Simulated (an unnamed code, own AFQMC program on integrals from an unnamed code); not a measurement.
**N2H (doublet): quantum Monte Carlo beside coupled cluster at distance N1–N2 = 1.432 Å, cc-pVDZ**

Aim: compute N2H (doublet) with auxiliary-field quantum Monte Carlo on the same integrals as coupled cluster, and set the energies side by side.

Method: cc-pVDZ, frozen cores; program: unnamed code, Gaussian basis, and an in-house AFQMC program on its integrals; all values are calculated.

The runs, in order: PBE (unrestricted); r2SCAN (unrestricted); PBE0 (unrestricted); B3LYP (unrestricted); wB97M-V (unrestricted); B2PLYP (unrestricted); CCSD(T) on ROHF; CCSDT(Q) on ROHF; Phaseless AFQMC, single-determinant trial on ROHF; Free-projection AFQMC, CISD trial on ROHF; CCSD(T) on UHF; CCSDT(Q) on UHF; Phaseless AFQMC, CISD trial on UHF; Phaseless AFQMC, single-determinant trial on UHF; Free-projection AFQMC, CISD trial on UHF.

4 further runs of the same task are left out: 1 for a known fault of the program, 3 that didn't finish.

### 1 What is computed

The geometry derives from a PBE0/def2-TZVP stationary point (not a proven minimum). One bond is set to the value named and the two fragments are kept rigid.

3 atoms, charge 0, spin multiplicity 2.

Atoms are counted from 1 here; the program's logs count them from 0.

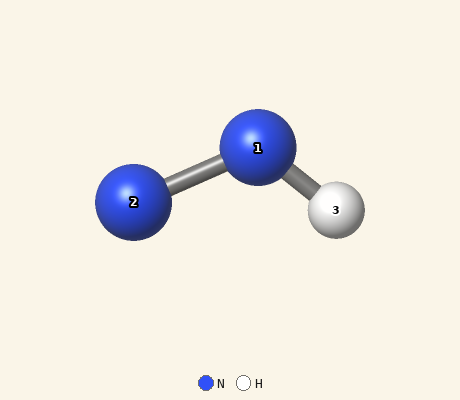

The structure; nitrogen blue, hydrogen white; atoms are numbered from 1 in the order of the file.

### 2 PBE (unrestricted)

The input, in.yaml:

```yaml
crystal:
  periodic: [false, false, false]
  atoms:
    - {symbol: N, position_ang: [0.000000, -0.152222, 0.657588]}
    - {symbol: N, position_ang: [0.000000, 0.103073, -0.751471]}
    - {symbol: H, position_ang: [0.000000, 0.682985, 1.304633]}
basis:
  gaussian: {orbitals: cc-pVDZ}
magnetization: {spin_polarized: true, initial_magnetization: 1}
hamiltonian: {xc: {name: PBE}}
output: {orbitals: {seedname: orbitals}}
```

Run with:

```sh
$ dft run in.yaml --threads 1 --pin off --events-out ev --progress --plain --max-ram 1382MiB
```

Log:

```text
Functional definition: PBE
  name "PBE"
  cite "Perdew, Burke & Ernzerhof, Phys. Rev. Lett. 77, 3865 (1996) doi:10.1103/PhysRevLett.77.3865"
  parent pbe
  parameter kappa = 0.804
  parameter beta = 0.06672455060314922
  exchange = pbe_x(kappa = kappa, mu = beta*pi^2/3)
  correlation = pbe_c(beta = beta)
320 factors; integrals over basis functions are off by at most 1.1e-3 eV
mean field evaluation 1: about -2987.7160 eV, gradient 2.0e1 eV
mean field evaluation 2: about -2969.2815 eV, gradient 6.5e1 eV
mean field evaluation 4: about -2989.4133 eV, gradient 1.9e0 eV
mean field evaluation 8: about -2989.4328 eV, gradient 8.4e-2 eV
mean field evaluation 16: about -2989.4334 eV, gradient 7.1e-6 eV
mean field -2989.43339974 eV, -109.8596511296 hartree, gradient 7.1e-6 eV, S^2 0.764782; 3 other end points of the search recorded, 0 dependent functions left out
reference -2989.43341420 eV, -109.8596516611 hartree; 8, 7 occupied and 25, 26 virtual orbitals, 320 factors
Total energy: -2989.43341420 eV, -109.8596516611 hartree
```

Run time: 0.87 s. Hardware: 1 thread of AMD EPYC 7R43 (Zen 3), shared host.

From the report: ⟨S²⟩ of the determinant 0.765 (pure doublet: 0.75).

### 3 r2SCAN (unrestricted)

in.yaml, as its differences from that of step 2:

```diff
@@ -9,3 +9,2 @@
 magnetization: {spin_polarized: true, initial_magnetization: 1}
-hamiltonian: {xc: {name: PBE}}
-output: {orbitals: {seedname: orbitals}}
+hamiltonian: {xc: {name: r2SCAN}}
```

The command is unchanged.

Log:

```text
Functional definition: r2SCAN
  name "r2SCAN"
  cite "Furness, Kaplan, Ning, Perdew & Sun, J. Phys. Chem. Lett. 11, 8208 (2020) doi:10.1021/acs.jpclett.0c02405"
  cite "Furness, Kaplan, Ning, Perdew & Sun, J. Phys. Chem. Lett. 11, 9248 (2020) doi:10.1021/acs.jpclett.0c03077"
  parent r2scan
  parameter k0 = 0.174
  parameter k1 = 0.065
  parameter a1 = 4.9479
  exchange = r2scan_x(k0 = k0, k1 = k1, a1 = a1)
  correlation = r2scan_c
320 factors; integrals over basis functions are off by at most 1.1e-3 eV
mean field evaluation 1: about -2989.6724 eV, gradient 1.8e1 eV
mean field evaluation 2: about -2977.7192 eV, gradient 5.4e1 eV
mean field evaluation 4: about -2990.9982 eV, gradient 1.3e0 eV
mean field evaluation 8: about -2991.0248 eV, gradient 2.6e-1 eV
mean field evaluation 16: about -2991.0395 eV, gradient 4.4e-4 eV
mean field -2991.03949617 eV, -109.9186740847 hartree, gradient 2.2e-5 eV, S^2 0.851177; 2 other end points of the search recorded, 0 dependent functions left out
reference -2991.03950039 eV, -109.9186742401 hartree; 8, 7 occupied and 25, 26 virtual orbitals, 320 factors
Total energy: -2991.03950039 eV, -109.9186742401 hartree
```

Run time: 1.2 s. Hardware: 1 thread of AMD EPYC 7R43 (Zen 3), shared host.

From the report: ⟨S²⟩ of the determinant 0.851 (pure doublet: 0.75).

### 4 PBE0 (unrestricted)

in.yaml, as its differences from that of step 3:

```diff
@@ -9,2 +9,3 @@
 magnetization: {spin_polarized: true, initial_magnetization: 1}
-hamiltonian: {xc: {name: r2SCAN}}
+hamiltonian: {xc: {name: PBE0}}
+output: {orbitals: {seedname: orbitals}}
```

The command is unchanged.

Log:

```text
Functional definition: PBE0
  name "PBE0"
  cite "Adamo & Barone, J. Chem. Phys. 110, 6158 (1999) doi:10.1063/1.478522"
  cite "Perdew, Burke & Ernzerhof, Phys. Rev. Lett. 77, 3865 (1996) doi:10.1103/PhysRevLett.77.3865"
  parent pbe
  parameter a = 0.25
  parameter kappa = 0.804
  parameter beta = 0.06672455060314922
  exchange = (1 - a)*pbe_x(kappa = kappa, mu = beta*pi^2/3) + a*exact_x
  correlation = pbe_c(beta = beta)
320 factors; integrals over basis functions are off by at most 1.1e-3 eV
mean field evaluation 1: about -2988.0739 eV, gradient 1.5e1 eV
mean field evaluation 2: about -2984.2227 eV, gradient 3.4e1 eV
mean field evaluation 4: about -2989.0091 eV, gradient 8.8e-1 eV
mean field evaluation 8: about -2989.0365 eV, gradient 3.0e-1 eV
mean field evaluation 16: about -2989.0651 eV, gradient 4.3e-3 eV
mean field -2989.06512843 eV, -109.8461174087 hartree, gradient 6.6e-5 eV, S^2 0.898294; 2 other end points of the search recorded, 0 dependent functions left out
reference -2989.06513883 eV, -109.8461177909 hartree; 8, 7 occupied and 25, 26 virtual orbitals, 320 factors
Total energy: -2989.06513883 eV, -109.8461177909 hartree
```

Run time: 0.63 s. Hardware: 1 thread of AMD EPYC 7R43 (Zen 3), shared host.

From the report: ⟨S²⟩ of the determinant 0.898 (pure doublet: 0.75).

### 5 B3LYP (unrestricted)

in.yaml, as its differences from that of step 4:

```diff
@@ -9,3 +9,2 @@
 magnetization: {spin_polarized: true, initial_magnetization: 1}
-hamiltonian: {xc: {name: PBE0}}
-output: {orbitals: {seedname: orbitals}}
+hamiltonian: {xc: {name: B3LYP}}
```

The command is unchanged.

Log:

```text
Functional definition: B3LYP
  name "B3LYP"
  cite "Stephens, Devlin, Chabalowski & Frisch, J. Phys. Chem. 98, 11623 (1994) doi:10.1021/j100096a001"
  cite "Becke, Phys. Rev. A 38, 3098 (1988) doi:10.1103/PhysRevA.38.3098"
  cite "Lee, Yang & Parr, Phys. Rev. B 37, 785 (1988) doi:10.1103/PhysRevB.37.785"
  cite "Vosko, Wilk & Nusair, Can. J. Phys. 58, 1200 (1980) doi:10.1139/p80-159"
  parameter a0 = 0.2
  parameter ax = 0.72
  parameter ac = 0.81
  exchange = (1 - a0 - ax)*slater_x + ax*b88_x + a0*exact_x
  correlation = (1 - ac)*vwn_rpa_c + ac*lyp_c
320 factors; integrals over basis functions are off by at most 1.1e-3 eV
mean field evaluation 1: about -2991.3529 eV, gradient 1.7e1 eV
mean field evaluation 2: about -2985.4930 eV, gradient 4.1e1 eV
mean field evaluation 4: about -2992.5271 eV, gradient 9.7e-1 eV
mean field evaluation 8: about -2992.5477 eV, gradient 2.1e-1 eV
mean field evaluation 16: about -2992.5586 eV, gradient 1.6e-4 eV
mean field -2992.55856893 eV, -109.9744989790 hartree, gradient 4.1e-5 eV, S^2 0.828398; 3 other end points of the search recorded, 0 dependent functions left out
reference -2992.55868791 eV, -109.9745033515 hartree; 8, 7 occupied and 25, 26 virtual orbitals, 320 factors
Total energy: -2992.55868791 eV, -109.9745033515 hartree
```

Wall time 0.63 s (1 thread of AMD EPYC 7R43 (Zen 3), shared host).

From the report: ⟨S²⟩ of the determinant 0.828 (pure doublet: 0.75).

### 6 wB97M-V (unrestricted)

in.yaml, as its differences from that of step 5:

```diff
@@ -9,2 +9,3 @@
 magnetization: {spin_polarized: true, initial_magnetization: 1}
-hamiltonian: {xc: {name: B3LYP}}
+hamiltonian: {xc: {name: wB97M-V}}
+output: {orbitals: {seedname: orbitals}}
```

Launched as before.

Log:

```text
Functional definition: wB97M-V
  name "wB97M-V"
  cite "Mardirossian & Head-Gordon, J. Chem. Phys. 144, 214110 (2016) doi:10.1063/1.4952647"
  cite "Becke, J. Chem. Phys. 107, 8554 (1997) doi:10.1063/1.475007"
  cite "Vydrov & Van Voorhis, J. Chem. Phys. 133, 244103 (2010) doi:10.1063/1.3521275"
  # Of w^i u^j: cxij and so on, Table III.
  parameter omega = 0.3/bohr
  parameter cx = 0.15
  parameter cx01 = 1.007
  parameter cx10 = 0.259
  parameter css00 = 0.443
  parameter css04 = -1.437
  parameter css10 = -4.535
  parameter css20 = -3.390
  parameter css43 = 4.278
  parameter cos00 = 1.000
  parameter cos10 = 1.358
  parameter cos20 = 2.924
  parameter cos21 = -8.812
  parameter cos60 = -1.390
  parameter cos61 = 9.142
  parameter b = 6.0
  parameter c = 0.01
  gx(w, u) = 1 - cx + cx01*u + cx10*w
  gss(w, u) = css00 + css04*u^4 + css10*w + css20*w^2 + css43*w^4*u^3
  gos(w, u) = cos00 + cos10*w + (cos20 + cos21*u)*w^2 + (cos60 + cos61*u)*w^6
  exchange = spin_sum(e_x_unif_sr(omega)*gx(b97_w, b97_u_x)) + cx*exact_x_sr(omega) + exact_x_lr(omega)
  correlation = spin_sum(e_c_pw_mod_same_spin*gss(b97_w, b97_u_same))
      + integral(e_c_pw_mod_opposite_spin*gos(b97_w_opposite, b97_u_opposite)) + vv10(b, c)
320 factors; integrals over basis functions are off by at most 1.1e-3 eV
80 factors; integrals over basis functions are off by at most 9.3e-6 eV
mean field evaluation 1: about -2990.8989 eV, gradient 1.0e1 eV
mean field evaluation 2: about -2990.8211 eV, gradient 1.2e1 eV
mean field evaluation 4: about -2991.4118 eV, gradient 7.4e-1 eV
mean field evaluation 8: about -2991.4495 eV, gradient 2.8e-1 eV
mean field evaluation 16: about -2991.4665 eV, gradient 2.9e-3 eV
mean field -2991.46645091 eV, -109.9343643820 hartree, gradient 2.9e-5 eV, S^2 0.841542; 3 other end points of the search recorded, 0 dependent functions left out
reference -2991.46646822 eV, -109.9343650184 hartree; 8, 7 occupied and 25, 26 virtual orbitals, 320 factors
Total energy: -2991.46646822 eV, -109.9343650184 hartree
```

Run time: 1.9 s. Hardware: 1 thread of AMD EPYC 7R43 (Zen 3), shared host.

From the report: ⟨S²⟩ of the determinant 0.842 (pure doublet: 0.75).

### 7 B2PLYP (unrestricted)

in.yaml, as its differences from that of step 6:

```diff
@@ -9,3 +9,3 @@
 magnetization: {spin_polarized: true, initial_magnetization: 1}
-hamiltonian: {xc: {name: wB97M-V}}
-output: {orbitals: {seedname: orbitals}}
+hamiltonian: {xc: {name: B2PLYP}}
+correlation: {electrons: outside_noble_gas}
```

Same command.

Log:

```text
Functional definition: B2PLYP
  name "B2PLYP"
  cite "Grimme, J. Chem. Phys. 124, 034108 (2006) doi:10.1063/1.2148954"
  cite "Becke, Phys. Rev. A 38, 3098 (1988) doi:10.1103/PhysRevA.38.3098"
  cite "Lee, Yang & Parr, Phys. Rev. B 37, 785 (1988) doi:10.1103/PhysRevB.37.785"
  parameter a = 0.53
  parameter c = 0.27
  exchange = (1 - a)*b88_x + a*exact_x
  correlation = (1 - c)*lyp_c + c*(mp2_os + mp2_ss)
320 factors; integrals over basis functions are off by at most 1.1e-3 eV
mean field evaluation 1: about -2985.9815 eV, gradient 1.2e1 eV
mean field evaluation 2: about -2985.9814 eV, gradient 1.2e1 eV
mean field evaluation 4: about -2986.5279 eV, gradient 5.5e0 eV
mean field evaluation 8: about -2986.7389 eV, gradient 7.2e-1 eV
mean field evaluation 16: about -2987.0218 eV, gradient 2.9e-6 eV
mean field evaluation 32: about -2977.8814 eV, gradient 1.4e1 eV
mean field -2987.02184547 eV, -109.7710281449 hartree, gradient 9.9e-6 eV, S^2 1.206670; 2 other end points of the search recorded, 0 dependent functions left out
2 core orbitals not correlated: weight in the atoms' cores, before any rotation towards them, 1.000 or more for the frozen orbitals, at most 0.000 for the correlated occupied ones
reference -2987.02192076 eV, -109.7710309117 hartree; 6, 5 occupied and 25, 26 virtual orbitals, 320 factors
second order -9.56012279 eV of doubles, -0.00000000 eV of singles
Total energy: -2989.60315391 eV, -109.8658894805 hartree
```

Run time: 1.1 s. Hardware: 1 thread of AMD EPYC 7R43 (Zen 3), shared host.

From the report: ⟨S²⟩ of the determinant 1.207 (pure doublet: 0.75).

### 8 CCSD(T) on ROHF

in.yaml, as its differences from that of step 7:

```diff
@@ -8,4 +8,3 @@
   gaussian: {orbitals: cc-pVDZ}
-magnetization: {spin_polarized: true, initial_magnetization: 1}
-hamiltonian: {xc: {name: B2PLYP}}
-correlation: {electrons: outside_noble_gas}
+magnetization: {spin_polarized: false, initial_magnetization: 1}
+correlation: {method: ccsd_t, electrons: outside_noble_gas, hamiltonian_folder: ham}
```

The command is unchanged.

Log:

```text
Functional definition: HF
  name "HF"
  cite "Fock, Z. Phys. 61, 126 (1930) doi:10.1007/BF01340294"
  parent pbe
  exchange = exact_x
  correlation = 0
320 factors; integrals over basis functions are off by at most 1.1e-3 eV
mean field evaluation 1: about -2974.3884 eV, gradient 1.3e1 eV
mean field evaluation 2: about -2974.3912 eV, gradient 1.3e1 eV
mean field evaluation 4: about -2975.2062 eV, gradient 5.9e0 eV
mean field evaluation 8: about -2975.3485 eV, gradient 1.8e-1 eV
mean field evaluation 16: about -2975.2029 eV, gradient 5.9e0 eV
mean field evaluation 32: about -2975.3490 eV, gradient 2.1e-6 eV
mean field evaluation 64: about -2974.0138 eV, gradient 1.6e-6 eV
mean field evaluation 96: about -2974.0137 eV, gradient 6.9e-2 eV
mean field evaluation 128: about -2974.0138 eV, gradient 9.6e-6 eV
mean field evaluation 160: about -2965.7983 eV, gradient 1.1e-1 eV
mean field evaluation 192: about -2972.5346 eV, gradient 1.5e-3 eV
mean field evaluation 224: about -2972.5346 eV, gradient 1.3e-2 eV
mean field evaluation 256: about -2972.5346 eV, gradient 1.8e-3 eV
mean field evaluation 288: about -2975.3489 eV, gradient 6.3e-2 eV
mean field evaluation 320: about -2974.0118 eV, gradient 6.1e-2 eV
mean field -2975.34896581 eV, -109.3420577294 hartree, gradient 4.0e-6 eV, S^2 0.750000; 10 other end points of the search recorded, 0 dependent functions left out
mean field evaluation 352: about -2976.7500 eV, gradient 8.3e-3 eV
mean field evaluation 384: about -2976.0344 eV, gradient 1.1e-3 eV
mean field evaluation 416: about -2976.7141 eV, gradient 2.2e0 eV
determinant -2975.34896581 eV, -109.3420577294 hartree, with singles and doubles -2984.91423500 eV, -109.6935748888 hartree
determinant -2974.01381099 eV, -109.2929916948 hartree, with singles and doubles -2983.20599104 eV, -109.6307980811 hartree
determinant -2972.53458762 eV, -109.2386312389 hartree, with singles and doubles -2980.61464671 eV, -109.5355679334 hartree
determinant -2975.21528727 eV, -109.3371451337 hartree, with singles and doubles -2984.90095289 eV, -109.6930867801 hartree
determinant -2975.21528727 eV, -109.3371451337 hartree, with singles and doubles -2984.90184434 eV, -109.6931195404 hartree
determinant -2975.34896581 eV, -109.3420577294 hartree, with singles and doubles -2984.91491148 eV, -109.6935997489 hartree
unrestricted determinant -2976.74971574 eV, -109.3935343401 hartree, S^2 1.4893
2 core orbitals not correlated: weight in the atoms' cores, before any rotation towards them, 1.000 or more for the frozen orbitals, at most 0.000 for the correlated occupied ones
reference -2975.34896581 eV, -109.3420577294 hartree; 6, 5 occupied and 25, 26 virtual orbitals, 320 factors
second order -9.07295349 eV of doubles, -0.09295910 eV of singles
cycle   1  -9.56594340 eV  change    2.3e-6 eV  update   1.7e-6
perturbative correction -0.46839016 eV, -0.0172130209 hartree
Total energy: -2985.38329937 eV, -109.7108126862 hartree
```

It took 2.2 s on 1 thread of AMD EPYC 7R43 (Zen 3), shared host.

From the report: correlation -10.0343 eV; T1 0.042; largest double amplitude 0.20.

This run also writes the integrals to the folder ham.

### 9 CCSDT(Q) on ROHF

in.yaml, as its differences from that of step 8:

```diff
@@ -9,2 +9,2 @@
 magnetization: {spin_polarized: false, initial_magnetization: 1}
-correlation: {method: ccsd_t, electrons: outside_noble_gas, hamiltonian_folder: ham}
+correlation: {method: ccsdt_q, electrons: outside_noble_gas}
```

Launched as before.

Log:

```text
Functional definition: HF
  name "HF"
  cite "Fock, Z. Phys. 61, 126 (1930) doi:10.1007/BF01340294"
  parent pbe
  exchange = exact_x
  correlation = 0
588 factors; integrals over basis functions are off by at most 1.9e-7 eV
mean field evaluation 1: about -2974.3884 eV, gradient 1.3e1 eV
mean field evaluation 2: about -2974.3912 eV, gradient 1.3e1 eV
mean field evaluation 4: about -2975.2062 eV, gradient 5.9e0 eV
mean field evaluation 8: about -2975.3486 eV, gradient 1.8e-1 eV
mean field evaluation 16: about -2975.2029 eV, gradient 5.9e0 eV
mean field evaluation 32: about -2975.3490 eV, gradient 2.1e-6 eV
mean field evaluation 64: about -2974.0138 eV, gradient 1.6e-6 eV
mean field evaluation 96: about -2974.0138 eV, gradient 6.9e-2 eV
mean field evaluation 128: about -2974.0138 eV, gradient 9.6e-6 eV
mean field evaluation 160: about -2965.7984 eV, gradient 1.1e-1 eV
mean field evaluation 192: about -2972.5346 eV, gradient 1.5e-3 eV
mean field evaluation 224: about -2972.5346 eV, gradient 1.3e-2 eV
mean field evaluation 256: about -2972.5346 eV, gradient 1.8e-3 eV
mean field evaluation 288: about -2975.3490 eV, gradient 6.3e-2 eV
mean field evaluation 320: about -2974.0118 eV, gradient 6.1e-2 eV
mean field -2975.34899052 eV, -109.3420586378 hartree, gradient 4.0e-6 eV, S^2 0.750000; 10 other end points of the search recorded, 0 dependent functions left out
mean field evaluation 352: about -2976.7501 eV, gradient 8.3e-3 eV
mean field evaluation 384: about -2976.0344 eV, gradient 1.1e-3 eV
mean field evaluation 416: about -2976.7142 eV, gradient 2.2e0 eV
determinant -2975.34899052 eV, -109.3420586378 hartree, with singles and doubles -2984.91425341 eV, -109.6935755651 hartree
determinant -2974.01384903 eV, -109.2929930927 hartree, with singles and doubles -2983.20602049 eV, -109.6307991632 hartree
determinant -2972.53461753 eV, -109.2386323380 hartree, with singles and doubles -2980.61467379 eV, -109.5355689286 hartree
determinant -2975.21531266 eV, -109.3371460669 hartree, with singles and doubles -2984.90097271 eV, -109.6930875085 hartree
determinant -2975.21531266 eV, -109.3371460669 hartree, with singles and doubles -2984.90186310 eV, -109.6931202297 hartree
determinant -2975.34899052 eV, -109.3420586378 hartree, with singles and doubles -2984.91492948 eV, -109.6936004102 hartree
unrestricted determinant -2976.74974252 eV, -109.3935353243 hartree, S^2 1.4893
2 core orbitals not correlated: weight in the atoms' cores, before any rotation towards them, 1.000 or more for the frozen orbitals, at most 0.000 for the correlated occupied ones
reference -2975.34899052 eV, -109.3420586378 hartree; 6, 5 occupied and 25, 26 virtual orbitals, 588 factors
second order -9.07296861 eV of doubles, -0.09295919 eV of singles
cycle   1  -8.87638437 eV  change    2.9e-1 eV  update   1.4e-1
cycle   2  -9.56118382 eV  change   -6.8e-1 eV  update   7.8e-2
cycle   3  -10.01068460 eV  change   -4.5e-1 eV  update   3.9e-2
cycle   4  -10.04371169 eV  change   -3.3e-2 eV  update   1.9e-2
cycle   5  -10.02804121 eV  change    1.6e-2 eV  update   1.4e-2
cycle   6  -10.04558517 eV  change   -1.8e-2 eV  update   6.3e-3
cycle   7  -10.05368177 eV  change   -8.1e-3 eV  update   3.7e-3
cycle   8  -10.05343610 eV  change    2.5e-4 eV  update   2.3e-3
cycle   9  -10.05321323 eV  change    2.2e-4 eV  update   1.6e-3
cycle  10  -10.05373545 eV  change   -5.2e-4 eV  update   1.1e-3
cycle  11  -10.05566414 eV  change   -1.9e-3 eV  update   7.1e-4
cycle  12  -10.05580971 eV  change   -1.5e-4 eV  update   3.5e-4
cycle  13  -10.05634565 eV  change   -5.4e-4 eV  update   2.2e-4
cycle  14  -10.05619781 eV  change    1.5e-4 eV  update   1.2e-4
cycle  15  -10.05635195 eV  change   -1.5e-4 eV  update   7.9e-5
cycle  16  -10.05641188 eV  change   -6.0e-5 eV  update   4.3e-5
cycle  17  -10.05640494 eV  change    6.9e-6 eV  update   2.1e-5
cycle  18  -10.05642963 eV  change   -2.5e-5 eV  update   1.2e-5
cycle  19  -10.05642702 eV  change    2.6e-6 eV  update   5.9e-6
cycle  20  -10.05641766 eV  change    9.4e-6 eV  update   3.4e-6
cycle  21  -10.05641645 eV  change    1.2e-6 eV  update   2.3e-6
cycle  22  -10.05641591 eV  change    5.4e-7 eV  update   1.8e-6
cycle  23  -10.05641658 eV  change   -6.7e-7 eV  update   1.4e-6
cycle  24  -10.05641960 eV  change   -3.0e-6 eV  update   9.4e-7
cycle  25  -10.05641948 eV  change    1.2e-7 eV  update   6.1e-7
perturbative correction -0.06897431 eV, -0.0025347591 hartree
Total energy: -2985.47438432 eV, -109.7141599964 hartree
```

It took 17 s on 1 thread of AMD EPYC 7R43 (Zen 3), shared host; peak memory 0.33 GiB.

From the report: correlation -10.1254 eV; T1 0.041; largest double amplitude 0.23.

(Part 1 of 2 ends here.)
